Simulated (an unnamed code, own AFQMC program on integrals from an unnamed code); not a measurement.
**CuCl (quintet): quantum Monte Carlo beside coupled cluster, def2-TZVP**

How near does AFQMC come to the top of the ladder for CuCl (quintet)?

Program: unnamed code, Gaussian basis, and an in-house AFQMC program on its integrals; all values are calculated. Level of theory: def2-TZVP, frozen cores. These are calculated values, not measurements.

Plan: CCSD(T) on UHF; PBE (unrestricted); CCSDT(Q) on UHF; r2SCAN (unrestricted); PBE0 (unrestricted); B3LYP (unrestricted); wB97M-V (unrestricted); B2PLYP (unrestricted); Phaseless AFQMC, CISD trial on UHF; Phaseless AFQMC, single-determinant trial on UHF; Free-projection AFQMC, CISD trial on UHF.

## 1. What is computed

The geometry is a PBE0/def2-TZVP stationary point (not a proven minimum) of the parent state, kept for this charge and spin.

2 atoms, charge 0, spin multiplicity 5.

Atoms are counted from 1 here; the program's logs count them from 0.

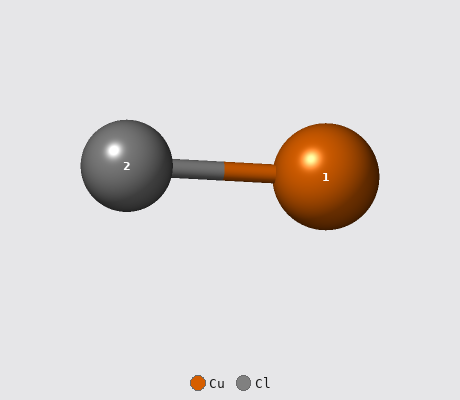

The geometry (copper orange, chlorine grey); atoms are numbered from 1 in the order of the file.

## 2. CCSD(T) on UHF

in.yaml reads:

```yaml
crystal:
  periodic: [false, false, false]
  atoms:
    - {symbol: Cu, position_ang: [0.000000, 0.000000, 0.000000]}
    - {symbol: Cl, position_ang: [0.000000, 0.000000, 2.140600]}
basis:
  gaussian: {orbitals: def2-TZVP}
magnetization: {spin_polarized: true, initial_magnetization: 4}
correlation: {method: ccsd_t, electrons: outside_noble_gas, hamiltonian_folder: ham}
```

Launch:

```bash
$ dft run in.yaml --threads 1 --pin off --events-out ev --progress --plain --max-ram 15360MiB --backend cuda --devices 0, --max-vram 18GiB
```

Output, cut to the lines that bear on the results:

```text
Functional definition: HF
  name "HF"
  cite "Fock, Z. Phys. 61, 126 (1930) doi:10.1007/BF01340294"
  parent pbe
[...]
683 factors; integrals over basis functions are off by at most 1.1e-3 eV
[...]
mean field -57095.68637009 eV, -2098.2277732548 hartree, gradient 4.6e-7 eV, S^2 6.013070; 48 other end points of the search recorded, 0 dependent functions left out
determinant -57095.68637009 eV, -2098.2277732548 hartree, with singles and doubles -57108.49630634 eV, -2098.6985297288 hartree
determinant -57095.52166128 eV, -2098.2217203173 hartree, with singles and doubles -57108.37735685 eV, -2098.6941584157 hartree
determinant -57095.44933582 eV, -2098.2190624057 hartree, with singles and doubles -57108.24991623 eV, -2098.6894750592 hartree
determinant -57095.36227302 eV, -2098.2158629069 hartree, with singles and doubles -57108.09947933 eV, -2098.6839466053 hartree
determinant -57095.30012805 eV, -2098.2135791215 hartree, with singles and doubles -57108.12754339 eV, -2098.6849779405 hartree
determinant -57095.24896411 eV, -2098.2116988813 hartree, with singles and doubles -57108.06781119 eV, -2098.6827828225 hartree
determinant -57095.22334102 eV, -2098.2107572500 hartree, with singles and doubles -57108.05792325 eV, -2098.6824194477 hartree
determinant -57095.11243751 eV, -2098.2066816213 hartree, with singles and doubles -57107.93621993 eV, -2098.6779469328 hartree
[...]
determinant -57092.20685620 eV, -2098.0999034777 hartree, with singles and doubles -57104.90425432 eV, -2098.5665242518 hartree
determinant -57090.38827071 eV, -2098.0330716937 hartree, with singles and doubles -57105.00993421 eV, -2098.5704079162 hartree
determinant -57095.68637009 eV, -2098.2277732548 hartree, with singles and doubles -57108.51630521 eV, -2098.6992646739 hartree
determinant -57095.52166128 eV, -2098.2217203173 hartree, with singles and doubles -57108.40435658 eV, -2098.6951506376 hartree
determinant -57095.44933582 eV, -2098.2190624057 hartree, with singles and doubles -57108.26957982 eV, -2098.6901976829 hartree
determinant -57095.36227302 eV, -2098.2158629069 hartree, with singles and doubles -57108.10892648 eV, -2098.6842937817 hartree
determinant -57095.30012805 eV, -2098.2135791215 hartree, with singles and doubles -57108.14846120 eV, -2098.6857466556 hartree
determinant -57095.24896411 eV, -2098.2116988813 hartree, with singles and doubles -57108.08974236 eV, -2098.6835887782 hartree
determinant -57095.22334102 eV, -2098.2107572500 hartree, with singles and doubles -57108.07625093 eV, -2098.6830929775 hartree
14 core orbitals not correlated: weight in the atoms' cores, before any rotation towards them, 1.000 or more for the frozen orbitals, at most 0.000 for the correlated occupied ones
reference -57095.68637009 eV, -2098.2277732548 hartree; 11, 7 occupied and 57, 61 virtual orbitals, 683 factors
second order -12.69568070 eV of doubles, -0.00000000 eV of singles
cycle   1  -12.82993087 eV  change    4.3e-6 eV  update   7.3e-6
perturbative correction -0.38019113 eV, -0.0139717664 hartree
Total energy: -57108.89649209 eV, -2098.7132362841 hartree
```

Wall time 16 s (1 × NVIDIA H100 80GB HBM3 with 1 thread of AMD EPYC 7R13 (Zen 3), shared host); peak host memory 1.6 GiB.

From the report: ⟨S²⟩ of the determinant 6.013 (pure quintet: 6.00); correlation -13.2101 eV; T1 0.023; largest double amplitude 0.04.

This run also writes the integrals to the folder ham.

## 3. PBE (unrestricted)

in.yaml, as its differences from that of step 2:

```diff
@@ -8,2 +8,3 @@
 magnetization: {spin_polarized: true, initial_magnetization: 4}
-correlation: {method: ccsd_t, electrons: outside_noble_gas, hamiltonian_folder: ham}
+hamiltonian: {xc: {name: PBE}}
+output: {orbitals: {seedname: orbitals}}
```

Launch:

```bash
$ dft run in.yaml --threads 1 --pin off --events-out ev --progress --plain --max-ram 5120MiB --backend cpu
```

Output, cut to the lines that bear on the results:

```text
Functional definition: PBE
  name "PBE"
  cite "Perdew, Burke & Ernzerhof, Phys. Rev. Lett. 77, 3865 (1996) doi:10.1103/PhysRevLett.77.3865"
  parent pbe
[...]
709 factors; their error is unknown
[...]
mean field -57142.97383879 eV, -2099.9655556767 hartree, gradient 9.1e-6 eV, S^2 6.002366; 9 other end points of the search recorded, 0 dependent functions left out
reference -57142.97388314 eV, -2099.9655573066 hartree; 25, 21 occupied and 57, 61 virtual orbitals, 709 factors
Total energy: -57142.97388314 eV, -2099.9655573066 hartree
```

Run time: 22 s. Hardware: 1 thread of AMD EPYC 7R13 (Zen 3), shared host; peak memory 1.6 GiB.

From the report: ⟨S²⟩ of the determinant 6.002 (pure quintet: 6.00).

## 4. CCSDT(Q) on UHF

in.yaml, as its differences from that of step 3:

```diff
@@ -8,3 +8,2 @@
 magnetization: {spin_polarized: true, initial_magnetization: 4}
-hamiltonian: {xc: {name: PBE}}
-output: {orbitals: {seedname: orbitals}}
+correlation: {method: ccsdt_q, electrons: outside_noble_gas}
```

Launch:

```bash
$ dft run in.yaml --threads 1 --pin off --events-out ev --progress --plain --max-ram 15360MiB --backend cuda --devices 0, --max-vram 18GiB
```

Output, cut to the lines that bear on the results:

```text
Functional definition: HF
  name "HF"
  cite "Fock, Z. Phys. 61, 126 (1930) doi:10.1007/BF01340294"
  parent pbe
[...]
1156 factors; integrals over basis functions are off by at most 2.2e-7 eV
[...]
mean field -57095.68645267 eV, -2098.2277762892 hartree, gradient 2.4e-6 eV, S^2 6.013070; 48 other end points of the search recorded, 0 dependent functions left out
determinant -57095.68645267 eV, -2098.2277762892 hartree, with singles and doubles -57108.49639832 eV, -2098.6985331090 hartree
determinant -57095.52174237 eV, -2098.2217232976 hartree, with singles and doubles -57108.37744620 eV, -2098.6941616993 hartree
determinant -57095.44941632 eV, -2098.2190653643 hartree, with singles and doubles -57108.25000422 eV, -2098.6894782929 hartree
determinant -57095.36235414 eV, -2098.2158658880 hartree, with singles and doubles -57108.09956959 eV, -2098.6839499222 hartree
[...]
determinant -57095.30020684 eV, -2098.2135820170 hartree, with singles and doubles -57108.14854834 eV, -2098.6857498580 hartree
determinant -57095.24904420 eV, -2098.2117018247 hartree, with singles and doubles -57108.08983017 eV, -2098.6835920050 hartree
determinant -57095.22342253 eV, -2098.2107602455 hartree, with singles and doubles -57108.07633925 eV, -2098.6830962229 hartree
14 core orbitals not correlated: weight in the atoms' cores, before any rotation towards them, 1.000 or more for the frozen orbitals, at most 0.000 for the correlated occupied ones
reference -57095.68645267 eV, -2098.2277762892 hartree; 11, 7 occupied and 57, 61 virtual orbitals, 1156 factors
second order -12.69570325 eV of doubles, -0.00000000 eV of singles
cycle   1  -12.30259837 eV  change    3.9e-1 eV  update   1.1e-1
[...]
cycle  59  -13.29128305 eV  change   -3.3e-8 eV  update   1.9e-6
perturbative correction -0.02275551 eV, -0.0008362494 hartree
Total energy: -57109.00049122 eV, -2098.7170581816 hartree
```

It took 47 s on 1 × NVIDIA H100 80GB HBM3 with 1 thread of AMD EPYC 7R13 (Zen 3), shared host; peak host memory 1.6 GiB.

From the report: ⟨S²⟩ of the determinant 6.013 (pure quintet: 6.00); correlation -13.3140 eV; T1 0.032; largest double amplitude 0.17.

## 5. r2SCAN (unrestricted)

in.yaml, as its differences from that of step 4:

```diff
@@ -8,2 +8,2 @@
 magnetization: {spin_polarized: true, initial_magnetization: 4}
-correlation: {method: ccsdt_q, electrons: outside_noble_gas}
+hamiltonian: {xc: {name: r2SCAN}}
```

Launch:

```bash
$ dft run in.yaml --threads 1 --pin off --events-out ev --progress --plain --max-ram 5120MiB --backend cpu
```

Output, cut to the lines that bear on the results:

```text
Functional definition: r2SCAN
  name "r2SCAN"
  cite "Furness, Kaplan, Ning, Perdew & Sun, J. Phys. Chem. Lett. 11, 8208 (2020) doi:10.1021/acs.jpclett.0c02405"
  cite "Furness, Kaplan, Ning, Perdew & Sun, J. Phys. Chem. Lett. 11, 9248 (2020) doi:10.1021/acs.jpclett.0c03077"
  parent r2scan
[...]
709 factors; their error is unknown
[...]
mean field -57153.81393690 eV, -2100.3639219346 hartree, gradient 2.1e-6 eV, S^2 6.006370; 10 other end points of the search recorded, 0 dependent functions left out
reference -57153.81395538 eV, -2100.3639226139 hartree; 25, 21 occupied and 57, 61 virtual orbitals, 709 factors
Total energy: -57153.81395538 eV, -2100.3639226139 hartree
```

Run time: 67 s. Hardware: 1 thread of AMD EPYC 7R13 (Zen 3), shared host; peak memory 1.6 GiB.

From the report: ⟨S²⟩ of the determinant 6.006 (pure quintet: 6.00).

## 6. PBE0 (unrestricted)

in.yaml, as its differences from that of step 5:

```diff
@@ -8,2 +8,3 @@
 magnetization: {spin_polarized: true, initial_magnetization: 4}
-hamiltonian: {xc: {name: r2SCAN}}
+hamiltonian: {xc: {name: PBE0}}
+output: {orbitals: {seedname: orbitals}}
```

Launched as before.

Output, cut to the lines that bear on the results:

```text
Functional definition: PBE0
  name "PBE0"
  cite "Adamo & Barone, J. Chem. Phys. 110, 6158 (1999) doi:10.1063/1.478522"
  cite "Perdew, Burke & Ernzerhof, Phys. Rev. Lett. 77, 3865 (1996) doi:10.1103/PhysRevLett.77.3865"
  parent pbe
[...]
683 factors; integrals over basis functions are off by at most 1.1e-3 eV
[...]
mean field -57144.08959474 eV, -2100.0065589518 hartree, gradient 3.6e-6 eV, S^2 6.005179; 7 other end points of the search recorded, 0 dependent functions left out
reference -57144.08962804 eV, -2100.0065601754 hartree; 25, 21 occupied and 57, 61 virtual orbitals, 683 factors
Total energy: -57144.08962804 eV, -2100.0065601754 hartree
```

It took 19 s on 1 thread of AMD EPYC 7R13 (Zen 3), shared host; peak memory 1.7 GiB.

From the report: ⟨S²⟩ of the determinant 6.005 (pure quintet: 6.00).

## 7. B3LYP (unrestricted)

in.yaml, as its differences from that of step 6:

```diff
@@ -8,3 +8,2 @@
 magnetization: {spin_polarized: true, initial_magnetization: 4}
-hamiltonian: {xc: {name: PBE0}}
-output: {orbitals: {seedname: orbitals}}
+hamiltonian: {xc: {name: B3LYP}}
```

Launched as before.

Output, cut to the lines that bear on the results:

```text
Functional definition: B3LYP
  name "B3LYP"
  cite "Stephens, Devlin, Chabalowski & Frisch, J. Phys. Chem. 98, 11623 (1994) doi:10.1021/j100096a001"
  cite "Becke, Phys. Rev. A 38, 3098 (1988) doi:10.1103/PhysRevA.38.3098"
  cite "Lee, Yang & Parr, Phys. Rev. B 37, 785 (1988) doi:10.1103/PhysRevB.37.785"
  cite "Vosko, Wilk & Nusair, Can. J. Phys. 58, 1200 (1980) doi:10.1139/p80-159"
[...]
683 factors; integrals over basis functions are off by at most 1.1e-3 eV
[...]
mean field -57156.36343623 eV, -2100.4576143070 hartree, gradient 7.2e-6 eV, S^2 6.004011; 13 other end points of the search recorded, 0 dependent functions left out
reference -57156.36363493 eV, -2100.4576216088 hartree; 25, 21 occupied and 57, 61 virtual orbitals, 683 factors
Total energy: -57156.36363493 eV, -2100.4576216088 hartree
```

Run time: 32 s. Hardware: 1 thread of AMD EPYC 7R13 (Zen 3), shared host; peak memory 1.7 GiB.

From the report: ⟨S²⟩ of the determinant 6.004 (pure quintet: 6.00).

[end of part 1 of 2]
